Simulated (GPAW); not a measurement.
## SrO: convergence and level of theory in optics

Aim: to see which settings the spectrum of SrO depends on, and what each costs. The cell comes from an older database entry, whose edges can differ from later determinations, mostly by under a per cent.

Method: DFT, LDA, plane-wave PAW (GPAW data sets), scalar-relativistic, RPA, optical limit, in GPAW 26.7.0.

The database entry behind the starting cell differs from later determinations by our own check (about 0.5 % short), so it need not match the best structure at ambient conditions.

## 1. Set-up

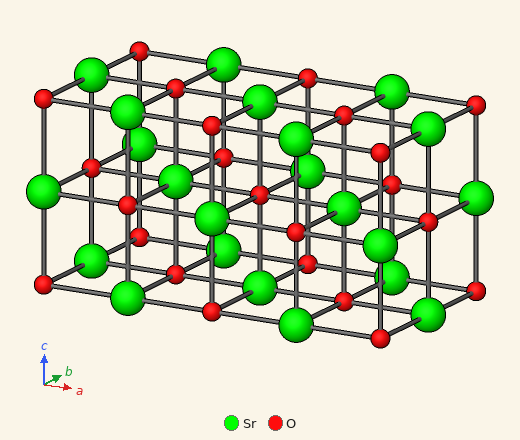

Start, viewed from a free direction; strontium green, oxygen red. 2×1×1 cells are drawn. This picture shows the conventional cell, with its axes. Some periodic images of atoms are drawn too.

As a file:

```cif
data_structure
_symmetry_space_group_name_H-M 'P 1'
_symmetry_Int_Tables_number 1
_cell_length_a 3.6293
_cell_length_b 3.6293
_cell_length_c 3.6293
_cell_angle_alpha 60.000
_cell_angle_beta 60.000
_cell_angle_gamma 60.000
_cell_volume 33.80
loop_
_atom_site_label
_atom_site_type_symbol
_atom_site_fract_x
_atom_site_fract_y
_atom_site_fract_z
_atom_site_occupancy
Sr1 Sr 0.50000 0.50000 0.50000 1
O2 O 0.00000 0.00000 0.00000 1
```

## 2. Ground state

First the ground state: is it a metal or has it a gap?

This step: DFT, LDA, plane-wave PAW (GPAW data sets), scalar-relativistic, ground state (GPAW 26.7.0).

gs.py

```python
from ase import Atoms
from ase.dft.bandgap import bandgap
from gpaw import GPAW, PW, FermiDirac

atoms = Atoms(['Sr', 'O'],
              cell=[[0.000000000000, 2.566300000000, 2.566300000000],
                    [2.566300000000, 0.000000000000, 2.566300000000],
                    [2.566300000000, 2.566300000000, 0.000000000000]],
              scaled_positions=[[0.500000000000, 0.500000000000, 0.500000000000],
                                [0.000000000000, 0.000000000000, 0.000000000000]],
              pbc=[True, True, True])
atoms.calc = GPAW(mode=PW(400), xc='LDA', kpts={'size': (8, 8, 8), 'gamma': True},
                  occupations=FermiDirac(0.05), maxiter=150, txt='gs.txt')
print('energy (eV)', atoms.get_potential_energy())
print('Fermi level (eV)', atoms.calc.get_fermi_level())
print('valence electrons', atoms.calc.get_number_of_electrons())
print('gap (eV)', bandgap(atoms.calc, output=None)[0])
print('direct gap (eV)', bandgap(atoms.calc, direct=True, output=None)[0])
atoms.calc.write('gs.gpw')
```

Launch:

```sh
$ OMP_NUM_THREADS=1 python gs.py
```

Numbers of over 12 decimals in the logs are rounded to 6 here.

Output:

```text
__  _  _
 | _ |_)|_||  |
 |__||  | ||/\| - 26.7.0

Versions:
  Python: 3.12.14
  ASE:    3.29.0
  Numpy:  2.5.5
  Scipy:  1.18.1
  Libxc:  7.0.0

Input parameters:
  mode=PW(ecut=400.0),
  kpts=MonkhorstPack(size=(8, 8, 8), gamma=True),
  maxiter=150,
  occupations=Occupations(name='fermi-dirac', width=0.05, fixmagmom=False),
  xc=XC(name='LDA')

Diagonalizing LCAO Hamiltonian
Converting LCAO to pw mode

[...]
|          7 |         4.783 |     2.000 |
|          8 |         8.539 |     0.000 |

Gap: 3.172 eV
Transition (v -> c):
  (s=0, k=0, n=7, [0.00, 0.00, 0.00]) -> (s=0, k=24, n=8, [0.50, 0.50, 0.00])
Direct/indirect transitions are different
Direct gap: 3.285 eV
Transition at: (s=0, k=24, n=7, [0.50, 0.50, 0.00])

--- standard output ---
energy (eV) -11.744931
Fermi level (eV) 5.848737
valence electrons 16.0
gap (eV) 3.171761
direct gap (eV) 3.285048
[key lines of the parts left out:]
Converged in 9 steps
Free energy:     -11.744931
dipole moment: (-14.522406, -14.522406, -14.522406)  # |e|*Ang
```

Wall time 5.5 s (1 thread of Arm Neoverse V1, shared host); peak memory 0.12 GiB.

Read-outs, printed or worked out from the files:

| Quantity | Value |
| --- | --- |
| energy | -11.74 eV |
| Fermi energy | 5.849 eV |
| gap on the k-mesh | 3.172 eV |
| direct gap on the mesh | 3.285 eV |
| electrons | 16 |

There is a gap, 3.17 eV on this mesh (points off the mesh can give less), so no carriers' term is needed.

## 3. Bands for the response

The response needs many more empty bands than the density does.

This step: DFT, LDA, plane-wave PAW (GPAW data sets), scalar-relativistic, bands at fixed density (GPAW 26.7.0).

nscf.py

```python
from ase.dft.bandgap import bandgap
from gpaw import GPAW, FermiDirac

calc = GPAW('gs.gpw').fixed_density(kpts={'size': (16, 16, 16), 'gamma': True}, nbands=33, convergence={'bands': 27},
                                    occupations=FermiDirac(0.001), txt='nscf.txt')
print('gap (eV)', bandgap(calc, output=None)[0])
print('direct gap (eV)', bandgap(calc, direct=True, output=None)[0])
print('top band over the Fermi level (eV)', min(calc.get_eigenvalues(kpt=k)[26] for k in range(len(calc.get_ibz_k_points()))) - calc.get_fermi_level())
calc.write('full.gpw', mode='all')
```

Launch:

```sh
$ OMP_NUM_THREADS=1 python nscf.py
```

Output:

```text
Diagonalizing LCAO Hamiltonian
Converting LCAO to pw mode
convergence criteria:
- Maximum integral of absolute [eigenst]ate change: 4e-08 eV^2 / valence electron
maximum number of iterations: 150

SCF iterations
|iter     |      energy | eigst |  dens |
|iter:   1||             | +3.29 |       |
|iter:   2||             | +1.47 |       |
|iter:   3||             | -0.69 |       |
[...]
|iter:   7||             | -6.25 |       |
|iter:   8||             | -7.24 |       |
|iter:   9||             | -7.90c|       |
SCF steps: 9
  __  _  _
 | _ |_)|_||  |
 |__||  | ||/\| - 26.7.0

Versions:
  Python: 3.12.14
  ASE:    3.29.0
  Numpy:  2.5.5
  Scipy:  1.18.1
  Libxc:  7.0.0

Input parameters:
  mode=PW(ecut=400.0),
  convergence={'bands': 27},
  gpts=array([18, 18, 18]),
  kpts=MonkhorstPack(size=(16, 16, 16), gamma=True),
  maxiter=150,
  nbands=33,
  occupations=Occupations(name='fermi-dirac', width=0.001, fixmagmom=False),
  parallel={},
  xc=XC(name='LDA')

--- standard output ---
gap (eV) 3.171760
direct gap (eV) 3.285047
top band over the Fermi level (eV) 28.851870
```

The job ended after 64 s (1 thread; peak memory 0.19 GiB).

## 4. Dielectric function, RPA

Local fields let the induced charge screen the field inside the cell, which as a rule lowers ε, most along directions where the density is uneven.

This step: DFT, LDA, plane-wave PAW (GPAW data sets), scalar-relativistic, RPA, optical limit (GPAW 26.7.0).

df.py

```python
from gpaw.response.df import DielectricFunction

df = DielectricFunction('full.gpw', frequencies={'type': 'nonlinear', 'domega0': 0.03, 'omega2': 8},
                        ecut=30,
                        eta=0.2,
                        nbands=27,
                        txt='df.txt')
for direction in ['x']:
    df.get_dielectric_function(xc='RPA', direction=direction, filename=f'df_{direction}.csv')
```

Launch:

```sh
$ OMP_NUM_THREADS=1 python df.py
```

Output:

```text
Using integrator: PointIntegrator
NonLinearFrequencyDescriptor(from 0.000 to 69.002 eV, 504 points)
Nonperiodic BCs:  [False False False]
Using integrator: PointIntegrator
NonLinearFrequencyDescriptor(from 0.000 to 69.002 eV, 504 points)
Nonperiodic BCs:  [False False False]

Calculating chi0 body with:
    Ground state adapter containing:
    Number of spins: 1
    Number of kpoints: 4096
    Number of irreducible kpoints: 145
    Number of completely occupied states: 8
    Number of partially occupied states: 8

    Linear response parametrization:
    q_c: [0.0, 0.0, 0.0]
[...]
Calculating chi0 optical extensions with:
    Ground state adapter containing:
    Number of spins: 1
    Number of kpoints: 4096
    Number of irreducible kpoints: 145
    Number of completely occupied states: 8
    Number of partially occupied states: 8

    Linear response parametrization:
    Number of frequency points: 504
    Planewave cutoff: 30.0
    Number of bands: 27
    Number of planewaves: 15
    Broadening (eta): 0.2
Integrating chi0 head and wings.

Symmetries of q_c:
    Direct symmetries (Uq -> q): 48
    Indirect symmetries (TUq -> q): 0
In total 48 allowed symmetries.

145 groups of equivalent kpoints. 96.4599609375% reduction.

Integral kind: spectral function wings
```

It took 12 s on 1 thread; peak memory 0.2 GiB.

Read-outs, printed or worked out from the files:

```
electronic dielectric constant ε∞, mean over x, y and z (by symmetry where fewer were run) : 3.765
main peak of Im epsilon, first axis                                                        : 9.355 eV
centre of weight of the strongest loss peak in the window                                  : 14.93 eV
```

The Im ε, E ∥ x has structure finer than the step of the table below, so its rows give means over 2 eV, whole bins alone (the curve runs from 0 to 25.0 eV). Peaks (eV: height): 7.6: 3.42, 9.3: 4.58, 13.3: 1.78.

Values under the direct gap are tails of Lorentzian lines. Im ε, E ∥ x against photon energy; means over each step:

```tsv
photon energy (eV)	Im ε, E ∥ x
2	0.0769
4	1.27
6	2.56
8	3.17
10	3.49
12	1.51
14	1.38
16	0.584
18	0.889
20	0.801
22	0.848
```

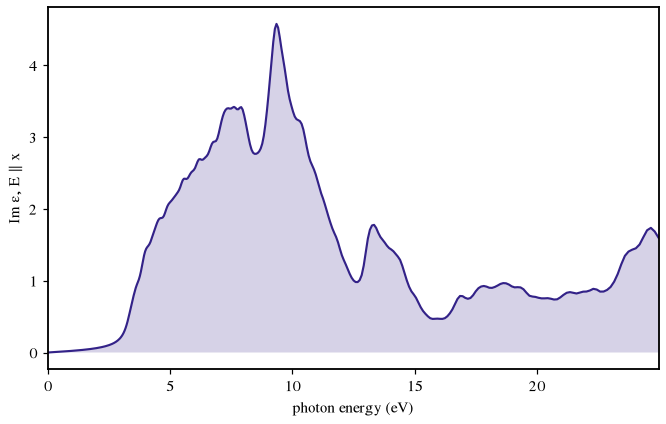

Im ε, E ∥ x, plotted against photon energy.

## 5. Fewer bands

Against step 4, at the same geometry, the band count changes.

How many empty bands does the window need?

df.py: that of step 4 with these lines changed.

```diff
@@ -5,3 +5,3 @@
                         eta=0.2,
-                        nbands=27,
+                        nbands=14,
                         txt='df.txt')
```

Launch:

```sh
$ OMP_NUM_THREADS=1 python df.py
```

Output:

```text
Using integrator: PointIntegrator
NonLinearFrequencyDescriptor(from 0.000 to 45.181 eV, 452 points)
Nonperiodic BCs:  [False False False]
Using integrator: PointIntegrator
NonLinearFrequencyDescriptor(from 0.000 to 45.181 eV, 452 points)
Nonperiodic BCs:  [False False False]

Calculating chi0 body with:
    Ground state adapter containing:
    Number of spins: 1
    Number of kpoints: 4096
    Number of irreducible kpoints: 145
    Number of completely occupied states: 8
    Number of partially occupied states: 8

    Linear response parametrization:
    q_c: [0.0, 0.0, 0.0]
[...]
Calculating chi0 optical extensions with:
    Ground state adapter containing:
    Number of spins: 1
    Number of kpoints: 4096
    Number of irreducible kpoints: 145
    Number of completely occupied states: 8
    Number of partially occupied states: 8

    Linear response parametrization:
    Number of frequency points: 452
    Planewave cutoff: 30.0
    Number of bands: 14
    Number of planewaves: 15
    Broadening (eta): 0.2
Integrating chi0 head and wings.

Symmetries of q_c:
    Direct symmetries (Uq -> q): 48
    Indirect symmetries (TUq -> q): 0
In total 48 allowed symmetries.

145 groups of equivalent kpoints. 96.4599609375% reduction.

Integral kind: spectral function wings
```

Run time: 6.7 s. Hardware: 1 thread; peak memory 0.2 GiB.

This step gave:

* electronic dielectric constant ε∞, mean over x, y and z (by symmetry where fewer were run): 3.573
* main peak of Im epsilon, first axis: 9.360 eV

The runs together. Table of Im ε by photon energy; read off at these points:

```tsv
photon energy (eV)	base run	fewer bands
0.0	0	0
2.0	0.0618	0.0628
4.0	1.43	1.45
6.0	2.56	2.63
7.6	3.42	3.54
8.0	3.34	3.48
9.3	4.52	4.71
10.0	3.39	3.59
12.0	1.38	1.51
13.3	1.77	-
14.0	1.44	-
16.0	0.470	-
18.0	0.909	-
20.0	0.768	-
22.0	0.849	-
24.0	1.45	-
```

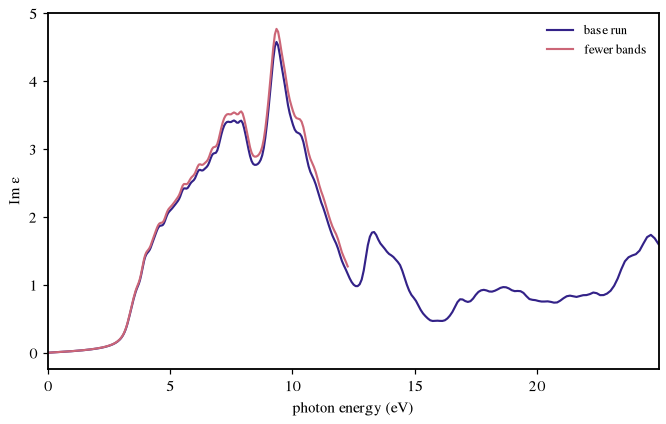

Im ε against photon energy.

ε∞ goes from 3.77 to 3.57 and the main peak hardly moves (9.355 to 9.360 eV), at about the same cost with the bands' step included (this step alone took 6.7 s, against 12 s).

## 6. Bootstrap kernel with scissors of 1.5 eV

The bootstrap kernel takes its long-range strength from the dielectric function itself, with no typed parameter.

This step: DFT, LDA, plane-wave PAW (GPAW data sets), scalar-relativistic, linear-response TDDFT with the bootstrap kernel, optical limit (GPAW 26.7.0).

df.py

```python
from gpaw.response.df import DielectricFunction

df = DielectricFunction('full.gpw', frequencies={'type': 'nonlinear', 'domega0': 0.03, 'omega2': 8},
                        ecut=30,
                        eta=0.2,
                        nbands=27,
                        eshift=1.5,
                        txt='df.txt')
for direction in ['x']:
    df.get_dielectric_function(xc='Bootstrap', direction=direction, filename=f'df_{direction}.csv')
```

Launch:

```sh
$ OMP_NUM_THREADS=1 python df.py
```

Output:

```text
Using integrator: PointIntegrator
NonLinearFrequencyDescriptor(from 0.000 to 69.002 eV, 504 points)
Nonperiodic BCs:  [False False False]
Using integrator: PointIntegrator
NonLinearFrequencyDescriptor(from 0.000 to 69.002 eV, 504 points)
Nonperiodic BCs:  [False False False]

Calculating chi0 body with:
    Ground state adapter containing:
    Number of spins: 1
    Number of kpoints: 4096
    Number of irreducible kpoints: 145
    Number of completely occupied states: 8
    Number of partially occupied states: 8

    Linear response parametrization:
    q_c: [0.0, 0.0, 0.0]
[...]
Calculating chi0 optical extensions with:
    Ground state adapter containing:
    Number of spins: 1
    Number of kpoints: 4096
    Number of irreducible kpoints: 145
    Number of completely occupied states: 8
    Number of partially occupied states: 8

    Linear response parametrization:
    Number of frequency points: 504
    Planewave cutoff: 30.0
    Number of bands: 27
    Number of planewaves: 15
    Broadening (eta): 0.2
Integrating chi0 head and wings.

Symmetries of q_c:
    Direct symmetries (Uq -> q): 48
    Indirect symmetries (TUq -> q): 0
In total 48 allowed symmetries.

145 groups of equivalent kpoints. 96.4599609375% reduction.

Integral kind: spectral function wings
```

Elapsed: 11 s, on 1 thread; peak memory 0.2 GiB.

This step gave:

- electronic dielectric constant ε∞, mean over x, y and z (by symmetry where fewer were run): 4.058
- main peak of Im epsilon, first axis: 10.67 eV
- centre of weight of the strongest loss peak in the window: 16.33 eV

The Im ε has structure finer than the step of the table below, so its rows give means over 1 eV, whole bins alone (the curve runs from 0 to 25.0 eV). Peaks (eV: height): base run 7.6: 3.42, 9.3: 4.58, 13.3: 1.78; bootstrap kernel with scissors of 1.5 eV 8.6: 4.71, 10.7: 4.78, 14.8: 1.67.

The runs together. The Im ε by photon energy; means over each step:

```tsv
photon energy (eV)	base run	bootstrap kernel with scissors of 1.5 eV
1	0.0240	0.0194
2	0.0646	0.0451
3	0.298	0.0922
4	1.35	0.248
5	2.08	1.85
6	2.57	3.76
7	3.11	4.25
8	3.19	4.42
9	3.61	4.35
10	3.52	3.60
11	2.41	3.84
12	1.40	2.39
13	1.38	1.51
14	1.45	1.03
15	0.799	1.48
16	0.489	0.999
17	0.747	0.517
18	0.912	0.634
19	0.926	0.890
20	0.777	0.978
21	0.786	0.882
22	0.853	0.811
23	0.970	0.917
24	1.47	0.983
```

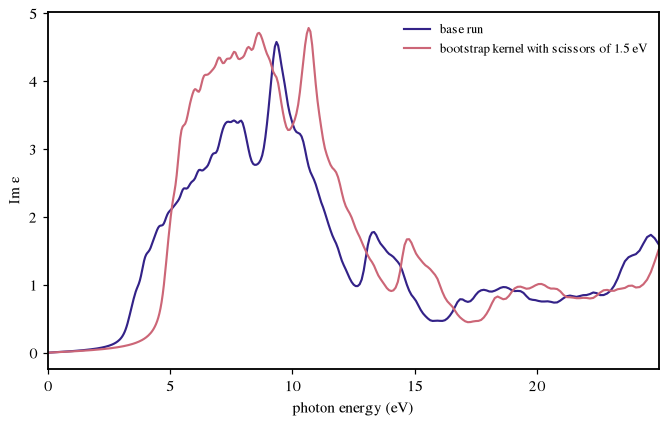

Im ε against photon energy.

ε∞ goes from 3.77 to 4.06, the main peak goes from 9.35 to 10.7 eV and the centre of weight of the strongest loss peak goes from 14.9 to 16.3 eV, at about the same cost with the bands' step included (this step alone took 11 s, against 12 s). Kernel and scissors change together here, so their effects are mixed.

## 7. Tetrahedron sum

Another way to do the sum over the zone.

This step: DFT, LDA, plane-wave PAW (GPAW data sets), scalar-relativistic, RPA, optical limit (GPAW 26.7.0).

df.py

```python
from gpaw.response.df import DielectricFunction

df = DielectricFunction('full.gpw', frequencies={'type': 'nonlinear', 'domega0': 0.03, 'omega2': 8},
                        ecut=30,
                        eta=0.2,
                        nbands=27,
                        integrationmode='tetrahedron integration',
                        txt='df.txt')
for direction in ['x']:
    df.get_dielectric_function(xc='RPA', direction=direction, filename=f'df_{direction}.csv')
```

Launch:

```sh
$ OMP_NUM_THREADS=1 python df.py
```

Output:

```text
Using integrator: TetrahedronIntegrator
NonLinearFrequencyDescriptor(from 0.000 to 69.002 eV, 504 points)
Nonperiodic BCs:  [False False False]
Using integrator: TetrahedronIntegrator
NonLinearFrequencyDescriptor(from 0.000 to 69.002 eV, 504 points)
Nonperiodic BCs:  [False False False]

Calculating chi0 body with:
    Ground state adapter containing:
    Number of spins: 1
    Number of kpoints: 4096
    Number of irreducible kpoints: 145
    Number of completely occupied states: 8
    Number of partially occupied states: 8

    Linear response parametrization:
[...]
Calculating chi0 optical extensions with:
    Ground state adapter containing:
    Number of spins: 1
    Number of kpoints: 4096
    Number of irreducible kpoints: 145
    Number of completely occupied states: 8
    Number of partially occupied states: 8

    Linear response parametrization:
    Number of frequency points: 504
    Planewave cutoff: 30.0
    Number of bands: 27
    Number of planewaves: 15
    Broadening (eta): 0.2
Integrating chi0 head and wings.

Symmetries of q_c:
    Direct symmetries (Uq -> q): 48
    Indirect symmetries (TUq -> q): 0
In total 48 allowed symmetries.

145 groups of equivalent kpoints. 96.4599609375% reduction.
```

The job ended after 14 s (1 thread; peak memory 0.22 GiB).

This step gave:

| Item | Value |
| --- | --- |
| electronic dielectric constant ε∞, mean over x, y and z (by symmetry where fewer were run) | 3.759 |
| main peak of Im epsilon, first axis | 9.381 eV |
| centre of weight of the strongest loss peak in the window | 14.95 eV |

The tetrahedron sum gives smoother curves; where it departs from the point sum, at least one of the two isn't converged on this mesh.

The Im ε has structure finer than the step of the table below, so its rows give means over 1 eV, whole bins alone (the curve runs from 0 to 25.0 eV). Peaks (eV: height): base run 7.6: 3.42, 9.3: 4.58, 13.3: 1.78; tetrahedron sum 7.5: 3.51, 9.3: 4.54, 13.3: 1.85.

The runs together. The Im ε by photon energy; means over each step:

```tsv
photon energy (eV)	base run	tetrahedron sum
1	0.0240	0.0233
2	0.0646	0.0617
3	0.298	0.256
4	1.35	1.29
5	2.08	2.09
6	2.57	2.59
7	3.11	3.17
8	3.19	3.23
9	3.61	3.52
10	3.52	3.56
11	2.41	2.44
12	1.40	1.42
13	1.38	1.38
14	1.45	1.41
15	0.799	0.840
16	0.489	0.493
17	0.747	0.751
18	0.912	0.906
19	0.926	0.929
20	0.777	0.786
21	0.786	0.784
22	0.853	0.855
23	0.970	0.966
24	1.47	1.47
```

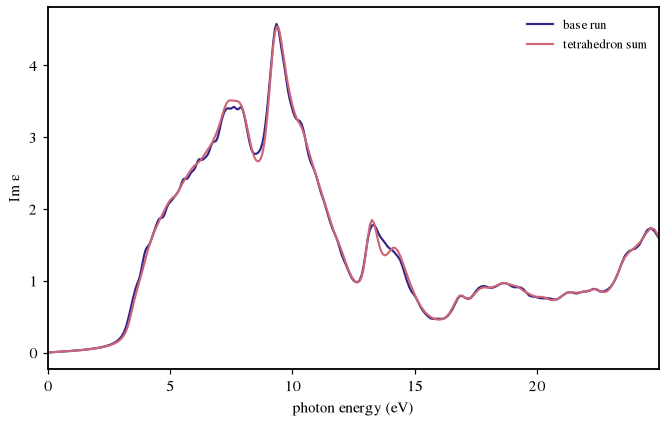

Im ε, plotted against photon energy.

ε∞ hardly moves (3.765 to 3.759), the main peak goes from 9.35 to 9.38 eV and the centre of weight of the strongest loss peak hardly moves (14.93 to 14.95 eV), at about the same cost with the bands' step included (this step alone took 14 s, against 12 s).

(Continued in part 2 of 2.)

[Machine, clock and banner lines and Python warnings are left out of the logs.]

[Logs are printed without paths, hosts, clocks, repeated set-up lines and the standing remarks that a program may print on its own settings, such as how far it seeks lower states.]

[Hosts, paths, dates, database ids (printed as entryN), source tags and the programs' standing remarks are cut or masked in the printed files.]
